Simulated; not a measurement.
**Bands by layer and vacuum level of the (111) face of fcc Pd (6-atom slab)**

Aim: the bands that angle-resolved photoemission would see on the (111) face of fcc Pd (6-atom slab), and the vacuum level. Spin–orbit coupling is left out of the bands unless a step names it.

Calculated with an electronic-structure code; DFT, PBEsol, plane-wave PAW, scalar-relativistic; PAW set soft_1.

### Step 1. Starting point

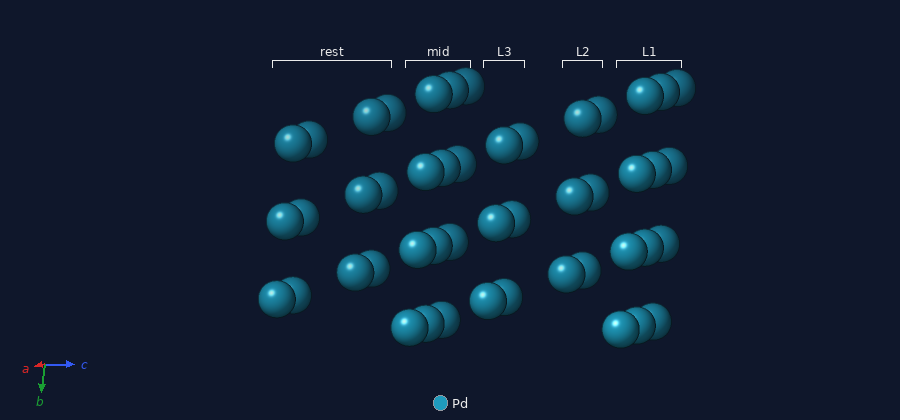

The cell as given, from the side, with the c axis across the page (palladium blue). 2×3×1 cells are drawn. Some periodic images of atoms are drawn too.

The cell holds 6 atoms: 6 Pd. Its edges and angles: a = 2.753 Å, b = 2.753 Å, c = 24.238 Å, α = 90.0°, β = 90.0°, γ = 60.0°. It derives from Pd. How the cell was made: stoichiometric; both faces alike. Regions: L1, 1 atom (1 Pd); L2, 1 atom (1 Pd); L3, 1 atom (1 Pd); mid, 1 atom (1 Pd); rest, 2 atoms (2 Pd). Vacuum lies along c.

### Step 2. Relaxing the atoms

The cut or typed positions aren't at rest, and spectra shift with geometry, so the relaxation comes first. 2 atoms are held to stand for the bulk.

File input.yaml:

```yaml
crystal:
  lattice:
    - [2.7527666992, 0.0, 0.0]
    - [1.3763833496, 2.3839658922, 0.0]
    - [0.0, 0.0, 24.2381229898]
  atoms:
    - { symbol: Pd, position: [0.0, 0.0, 0.731827419] }
    - { symbol: Pd, position: [0.333333333, 0.333333333, 0.639096451] }
    - { symbol: Pd, position: [0.666666667, 0.666666667, 0.546365484] }
    - { symbol: Pd, position: [0.0, 0.0, 0.453634516] }
    - { symbol: Pd, position: [0.333333333, 0.333333333, 0.360903549] }
    - { symbol: Pd, position: [0.666666667, 0.666666667, 0.268172581] }
kpoints:
  mp_grid: { grid: [12, 12, 1] }
scf:
  occupations: { method: fermi_dirac, width: 0.05 }
  n_extra_bands: 8
hamiltonian:
  xc: pbesol
  pseudopotentials: { kind: paw, paw: { folder: soft_1 }, xc_functional: pbe }
output:
  forces: true
  write_potential: true
  volumetric_format: []
relax:
  f_tol: 0.03
  max_steps: 45
  constraints: [{ sites: [2, 3] }]
```

Launch:

```
$ dft run input.yaml --threads 4 --pin off --max-ram 22528MiB --backend cpu --events-out ev --progress --plain --runs-dir out
```

Numbers of over 12 decimals in the logs are rounded to 6 here.

Log:

```text
scf.n_extra_bands = 8 over 54 filled bands (N_el = 108.0): the run solves 62 bands
Engine: dft, aarch64-unknown-linux-gnu
Pseudopotentials: kind: paw
Pseudopotential: Pd, paw, valence charge 18, recommended cutoff 420 eV (normal), soft_1/Pd.paw
Functional definition: PBEsol
  exchange = pbesol_x
  correlation = pbesol_c
Crystal: 6 atoms, lattice volume = 159.063 Å³
Basis set: ecut = 420 eV, 3135 PW (Γ), exchange–correlation on 40×40×360 points (8 copies of the dense FFT grid, shifted against one another)
Bands: 62, of which v1, the nominal top of the filled ones, is band 54 counted from 1 (53 counted from 0)
Symmetry: 12 space group operations
Space group: P-3m1 (ITA 164), of the structure as read, at distance tolerance 5.4e-5 Å
k-points: 19 of 144
Non-local potential: Pd, projectors of the file, l = 0: 2, l = 1: 2, l = 2: 2, l = 3: 1
PAW form: soft (Blöchl's): semilocal exchange-correlation on the pseudo side does not see the compensation charge
PAW frozen core: Pd, regenerated for the run's functional, and the local potential with it (the file was generated under x = pbe(κ = 0.804, μ = 0.219515), c = pbe(β = 0.066725))
PAW one-centre angular grid: Pd, 590 points (default); XC on 64 Gauss nodes
Initial density: superposition of atomic densities (neutral atoms: chi_scale 0, normalization atom)
Initial wavefunctions: pseudopotential atomic-orbital guess
Functional: x = pbesol(κ = 0.804, μ = 0.123457), c = pbesol(β = 0.046)
SCF iter   1: F=—  HF=-41445.901703 eV  |F-HF|=—  |Δ(HF+E_count)|=         —  Δρ=1.30e-1  dr2=3.58e1  ethr=3.10e-3  ⟨swp⟩=6.6  Hψ=4370  notcnv=0
preconditioner: auto → LDOS  [metal: Δε(μ)=0.019 eV  Ē_g=5.696 eV  σ=0.050 eV  W_gap=0.09  n_scr=18 (ndim 8)  ℏωp=22.8 eV  f_vac=0.417  D(μ)=11.25/eV (n_scr^D=140)  β→1.0]
SCF iter   2: F=—  HF=-41452.350464 eV  |F-HF|=—  |Δ(HF+E_count)|=    6.45e0  Δρ=1.86e-1  dr2=4.90e1  ethr=3.10e-3  ⟨swp⟩=3.8  Hψ=3283  notcnv=0  defer=18
SCF iter   3: F=—  HF=-41439.513705 eV  |F-HF|=—  |Δ(HF+E_count)|=    1.28e1  Δρ=4.45e-2  dr2=3.24e0  ethr=3.10e-3  ⟨swp⟩=3.0  Hψ=2890  notcnv=0  defer=28
SCF iter   4: F=—  HF=-41438.939755 eV  |F-HF|=—  |Δ(HF+E_count)|=   5.74e-1  Δρ=7.90e-3  dr2=1.12e0  ethr=3.00e-3  ⟨swp⟩=2.1  Hψ=1907  notcnv=0  defer=27
SCF iter   5: F=—  HF=-41438.856769 eV  |F-HF|=—  |Δ(HF+E_count)|=   8.30e-2  Δρ=3.31e-3  dr2=6.49e-2  ethr=1.04e-3  ⟨swp⟩=2.4  Hψ=1617  notcnv=0  defer=21
SCF iter   6: F=—  HF=-41438.852846 eV  |F-HF|=—  |Δ(HF+E_count)|=   3.92e-3  Δρ=1.32e-3  dr2=5.56e-3  ethr=6.01e-5  ⟨swp⟩=2.3  Hψ=1891  notcnv=0  defer=21
SCF iter   7: F=—  HF=-41438.852510 eV  |F-HF|=—  |Δ(HF+E_count)|=   3.36e-4  Δρ=6.33e-4  dr2=1.31e-3  ethr=5.15e-6  ⟨swp⟩=2.3  Hψ=1687  notcnv=0  defer=21
SCF iter   8: F=—  HF=-41438.852494 eV  |F-HF|=—  |Δ(HF+E_count)|=   1.61e-5  Δρ=2.76e-4  dr2=3.85e-4  ethr=1.21e-6  ⟨swp⟩=2.4  Hψ=1728  notcnv=0  defer=21
SCF iter   9: F=—  HF=-41438.852488 eV  |F-HF|=—  |Δ(HF+E_count)|=   5.15e-6  Δρ=1.51e-4  dr2=1.11e-4  ethr=3.56e-7  ⟨swp⟩=1.5  Hψ=1281  notcnv=0  defer=21
SCF iter  10: F=-41438.852472 eV  HF=-41438.852483 eV  |F-HF|=1.10e-5  |Δ(HF+E_count)|=   4.94e-6  Δρ=6.44e-5  dr2=1.36e-5  ethr=2.08e-8  ⟨swp⟩=11.7  Hψ=10846  notcnv=0
SCF 1 converged in 10 iterations: F = -41438.852472 eV  dr2 = 1.36e-5
  greatest PAW one-centre occupation: 0.999 electrons in one spin orbital (limit 2), on the Pd atom at site 5 (counted from 0), in its partial waves of l = 0
relax step   1: F+E_penalty+E_count = -41438.85247242 eV  Δ(F+E_penalty+E_count) = +0.000e0 eV  max|allowed force component| = 9.161e-2 eV/Å  Δτ_max = 0.0000 Å  (10 SCF iters, dr2 threshold 2.25e-5 eV, accepted)
Initial density: handed on by an earlier stage of this run
Initial wavefunctions: those handed on with the density
iter 1 solved again at ethr=9.77e-5 eV; its pass at ethr=3.10e-3 eV (dr2=1.05e-1 eV) is discarded
SCF iter   1: F=—  HF=-41438.881028 eV  |F-HF|=—  |Δ(HF+E_count)|=         —  Δρ=7.63e-3  dr2=1.00e-1  ethr=9.77e-5  ⟨swp⟩=2.0  Hψ=4351  notcnv=0  defer=20
preconditioner: auto → LDOS  [metal: Δε(μ)=0.017 eV  Ē_g=6.196 eV  σ=0.050 eV  W_gap=0.08  n_scr=18 (ndim 8)  ℏωp=22.8 eV  f_vac=0.414  D(μ)=15.05/eV (n_scr^D=180)  β→1.0]
SCF iter   2: F=—  HF=-41438.879168 eV  |F-HF|=—  |Δ(HF+E_count)|=   1.86e-3  Δρ=5.58e-3  dr2=1.17e-1  ethr=9.27e-5  ⟨swp⟩=2.5  Hψ=2075  notcnv=0  defer=20
SCF iter   3: F=—  HF=-41438.858127 eV  |F-HF|=—  |Δ(HF+E_count)|=   2.10e-2  Δρ=1.33e-3  dr2=9.14e-3  ethr=9.27e-5  ⟨swp⟩=2.1  Hψ=1850  notcnv=0  defer=20
SCF iter   4: F=—  HF=-41438.857965 eV  |F-HF|=—  |Δ(HF+E_count)|=   1.63e-4  Δρ=6.74e-4  dr2=2.62e-3  ethr=8.46e-6  ⟨swp⟩=2.4  Hψ=1793  notcnv=0  defer=20
SCF iter   5: F=—  HF=-41438.857614 eV  |F-HF|=—  |Δ(HF+E_count)|=   3.50e-4  Δρ=2.19e-4  dr2=1.86e-4  ethr=2.42e-6  ⟨swp⟩=2.0  Hψ=1768  notcnv=0  defer=20
SCF iter   6: F=—  HF=-41438.857594 eV  |F-HF|=—  |Δ(HF+E_count)|=   2.01e-5  Δρ=8.70e-5  dr2=3.28e-5  ethr=1.73e-7  ⟨swp⟩=2.4  Hψ=1801  notcnv=0  defer=20
SCF iter   7: F=—  HF=-41438.857609 eV  |F-HF|=—  |Δ(HF+E_count)|=   1.42e-5  Δρ=3.98e-5  dr2=8.09e-6  ethr=3.04e-8  ⟨swp⟩=1.2  Hψ=1224  notcnv=0  defer=20
SCF iter   8: F=—  HF=-41438.857609 eV  |F-HF|=—  |Δ(HF+E_count)|=   1.20e-8  Δρ=2.24e-5  dr2=1.95e-6  ethr=7.49e-9  ⟨swp⟩=1.2  Hψ=1162  notcnv=0  defer=20
SCF iter   9: F=—  HF=-41438.857609 eV  |F-HF|=—  |Δ(HF+E_count)|=   2.82e-8  Δρ=7.60e-6  dr2=4.40e-7  ethr=1.81e-9  ⟨swp⟩=1.2  Hψ=1199  notcnv=0  defer=20
SCF iter  10: F=-41438.857609 eV  HF=-41438.857609 eV  |F-HF|=3.88e-8  |Δ(HF+E_count)|=   1.14e-8  Δρ=3.96e-6  dr2=4.84e-8  ethr=9.26e-11  ⟨swp⟩=10.6  Hψ=8667  notcnv=0
SCF 2 converged in 10 iterations: F = -41438.857609 eV  dr2 = 4.84e-8
  greatest PAW one-centre occupation: 0.999 electrons in one spin orbital (limit 2), on the Pd atom at site 4 (counted from 0), in its partial waves of l = 0
relax step   2: F+E_penalty+E_count = -41438.85760852 eV  Δ(F+E_penalty+E_count) = -5.136e-3 eV  max|allowed force component| = 3.778e-2 eV/Å  Δτ_max = 0.0639 Å  (10 SCF iters, accepted)
SCF iter   1: F=—  HF=-41438.860772 eV  |F-HF|=—  |Δ(HF+E_count)|=         —  Δρ=2.10e-3  dr2=6.10e-3  ethr=7.79e-5  ⟨swp⟩=3.8  Hψ=2444  notcnv=0  defer=20
preconditioner: auto → LDOS  [metal: Δε(μ)=0.017 eV  Ē_g=6.186 eV  σ=0.050 eV  W_gap=0.08  n_scr=18 (ndim 8)  ℏωp=22.8 eV  f_vac=0.414  D(μ)=15.07/eV (n_scr^D=180)  β→1.0]
SCF iter   2: F=—  HF=-41438.860455 eV  |F-HF|=—  |Δ(HF+E_count)|=   3.17e-4  Δρ=1.54e-3  dr2=9.10e-3  ethr=5.64e-6  ⟨swp⟩=2.9  Hψ=2595  notcnv=0  defer=20
SCF iter   3: F=—  HF=-41438.858822 eV  |F-HF|=—  |Δ(HF+E_count)|=   1.63e-3  Δρ=3.99e-4  dr2=4.39e-4  ethr=5.64e-6  ⟨swp⟩=2.0  Hψ=1812  notcnv=0  defer=20
SCF iter   4: F=—  HF=-41438.858797 eV  |F-HF|=—  |Δ(HF+E_count)|=   2.50e-5  Δρ=2.05e-4  dr2=1.98e-4  ethr=4.07e-7  ⟨swp⟩=3.4  Hψ=2610  notcnv=0  defer=20
SCF iter   5: F=—  HF=-41438.858763 eV  |F-HF|=—  |Δ(HF+E_count)|=   3.41e-5  Δρ=4.86e-5  dr2=2.57e-5  ethr=1.84e-7  ⟨swp⟩=2.1  Hψ=1722  notcnv=0  defer=20
SCF iter   6: F=—  HF=-41438.858768 eV  |F-HF|=—  |Δ(HF+E_count)|=   5.38e-6  Δρ=2.47e-5  dr2=4.16e-6  ethr=2.38e-8  ⟨swp⟩=2.2  Hψ=1709  notcnv=0  defer=20
SCF iter   7: F=—  HF=-41438.858768 eV  |F-HF|=—  |Δ(HF+E_count)|=   2.74e-8  Δρ=1.45e-5  dr2=9.96e-7  ethr=3.85e-9  ⟨swp⟩=1.6  Hψ=1393  notcnv=0  defer=20
SCF iter   8: F=—  HF=-41438.858768 eV  |F-HF|=—  |Δ(HF+E_count)|=   3.84e-9  Δρ=7.81e-6  dr2=2.53e-7  ethr=9.22e-10  ⟨swp⟩=1.4  Hψ=1197  notcnv=0  defer=20
SCF iter   9: F=-41438.858768 eV  HF=-41438.858768 eV  |F-HF|=3.59e-8  |Δ(HF+E_count)|=   8.40e-9  Δρ=2.31e-6  dr2=4.37e-8  ethr=9.26e-11  ⟨swp⟩=10.0  Hψ=8119  notcnv=0
SCF 3 converged in 9 iterations: F = -41438.858768 eV  dr2 = 4.37e-8
relax step   3: F+E_penalty+E_count = -41438.85876816 eV  Δ(F+E_penalty+E_count) = -1.160e-3 eV  max|allowed force component| = 1.954e-3 eV/Å  Δτ_max = 0.0188 Å  (9 SCF iters, accepted)
NSCF: frozen V_eff on 19 k-points
the band table was solved once a step of the walk had ended and its energy, with any forces and stress, was formed, with the checks that follow a solve (5890 applications of the Hamiltonian). They found nothing against the state; the energy, forces and stress were not computed again (output.eigenvalues in the input reference)
WARN: The output density's exchange-correlation potential varies sharply where the density is thin. Do not read a vacuum level from v_tot or v_xc, or from such a field of the output density. On a cell that repeats whose density bears no net charge and no dipole along the vacuum's axis use v_es (v_loc + v_h of the components); under efield.dipole_correction with no amplitude use v_es + v_field, which holds any externa [...]
SCF converged after 9 iterations
Free energy (F): -41438.858768 eV
Harris-Foulkes:  -41438.858768 eV  (|F-HF|=3.59e-8)
Internal energy: -41438.735582 eV  (E = F + TS)
E sigma→0 (E₀):  -41438.797175 eV
Entropy (-TS):   -0.123187 eV (-20.531 meV/atom)
Fermi energy:    8.475087 eV
--- Per-component energies (eV) ---
  E_band       = -2029.450326
  E_kinetic    = 2688.311559
  E_local      = -144702.881301  (includes V_loc(G=0)·N_el)
  E_nonlocal   = 2236.103712
  E_hartree    = 70677.221573
  E_xc         = -824.308953
  E_vxc        = -1046.024743  (∫ρ·V_xc dr)
  E_paw        = -22470.920035  (= ΣΔE_a)
  E_vpaw       = -2559.373129  (= ΣTr[D̂ρ^β])
  E_aug_tail   = 0.001360  (compensation charges beyond the density's cutoff)
  E_ewald      = 50955.921353
  E_core_change = 1.815151  (= ΣΔE_core)
  E_smearing   = -0.123187  (= −TS)
  E_closure    = -0.000000  (closes the sum)
  Σ components = -41438.858768   (vs F -41438.858768, Δ=0.00e0)
--- Forces (eV/Å), atoms counted from 1 ---
  atom   1  Pd     0.00000000     0.00000000     0.00009224
  atom   2  Pd     0.00000000    -0.00000000     0.00195373
  atom   3  Pd     0.00000000     0.00000000    -0.14638013
  atom   4  Pd     0.00000000     0.00000000     0.14638013
  atom   5  Pd     0.00000000     0.00000000    -0.00195373
  atom   6  Pd     0.00000000     0.00000000    -0.00009224
  max |Σ_I F_I| component: 3.79e-18 eV/Å
--- Band table (eV; the first three rows and the last of 19) ---
  k-point 0: bands = [... 50 lower, 7.4790, 7.4790, 7.6639, 7.8438, 7.8438, 8.2518, 8.2518, 8.4380, ... 4 higher]
  k-point 1: bands = [... 50 lower, 7.2874, 7.5008, 7.5812, 7.7897, 7.8487, 8.0054, 8.2578, 8.4500, ... 4 higher]
  k-point 2: bands = [... 50 lower, 7.2244, 7.2657, 7.5438, 7.6481, 7.8547, 8.2699, 8.4800, 8.5034, ... 4 higher]
  k-point 18: bands = [... 50 lower, 8.1473, 8.2710, 8.2710, 8.3253, 14.5341, 14.5684, 14.5684, 15.0065, ... 4 higher]
--- Relaxed structure (3 steps of the walk, 3 accepted, 0 SCFs on fresh bases) ---
  F+E_penalty+E_count = -41438.85876816 eV   max|allowed force component| = 1.954e-3 eV/Å
  atoms:
    - { symbol: Pd, position: [0, 0, 0.729963] }
    - { symbol: Pd, position: [0.333333, 0.333333, 0.637777] }
    - { symbol: Pd, position: [0.666667, 0.666667, 0.546365] }
    - { symbol: Pd, position: [0.0, 0.0, 0.453635] }
    - { symbol: Pd, position: [0.333333, 0.333333, 0.362223] }
    - { symbol: Pd, position: [0.666667, 0.666667, 0.270037] }
```

The job ended after 10 s (4 threads of Arm Neoverse V1, shared host; peak memory 0.57 GiB; 39 s of CPU time).

The steps of the relaxation:

```csv
step,energy less that of the first step (eV),largest force component (eV/Å)
1,0.0000,0.0916
2,-0.0051,0.0378
3,-0.0063,0.0020
```

The run keeps the 12 symmetry operations that it works with, so distortions that break them were not tested.

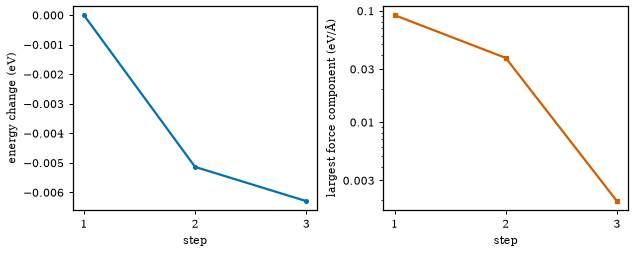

Energy and largest force along the relaxation.

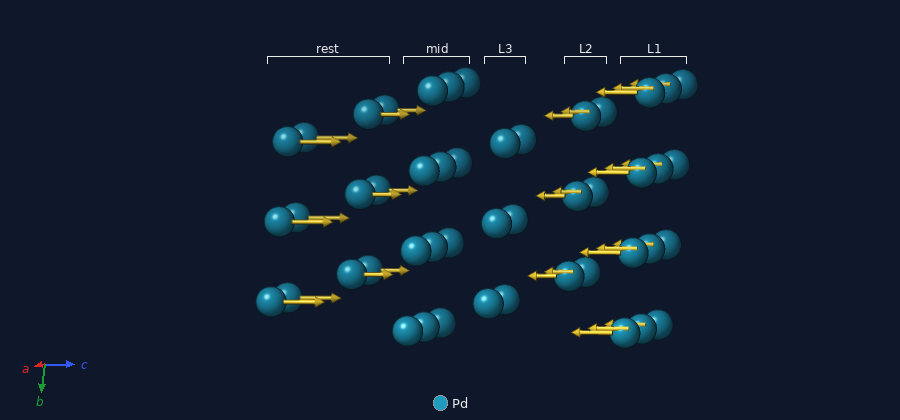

Displacements in the relaxation, exaggerated; the longest in the cell stands for 0.05 Å. 2×3×1 cells are drawn. Some periodic images of atoms are drawn too.

The atoms that moved most (Å):

```csv
atom,dx,dy,dz,length
Pd1,0.000,0.000,-0.045,0.045
Pd6,0.000,0.000,0.045,0.045
Pd2,0.000,0.000,-0.032,0.032
Pd5,0.000,0.000,0.032,0.032
```

Numbers from this step:

```yaml
free_energy: -41438.8588 eV
energy_at_zero_smearing: -41438.7972 eV
smearing_term_ts: 0.1232 eV
fermi_energy: 8.475 eV
symmetry_operations: 12
work_function_upper_face: 5.337 eV
work_function_lower_face: 5.337 eV
```

The relaxation ends 1.0 meV an atom lower, with a largest force component of 0.0020 eV/Å on the free atoms.

[end of part 1 of 3]

[Logs are printed without paths, hosts, clocks, repeated set-up lines and the standing remarks that a program may print on its own settings, such as how far it seeks lower states.]

[Hosts, paths, dates, database ids (printed as entryN), source tags and the programs' standing remarks are cut or masked in the printed files.]

[Maps of the electrostatic potential energy from the program leave out the sawtooth potential of an applied field or a dipole correction, so their vacuum need not be flat; work functions include it.]
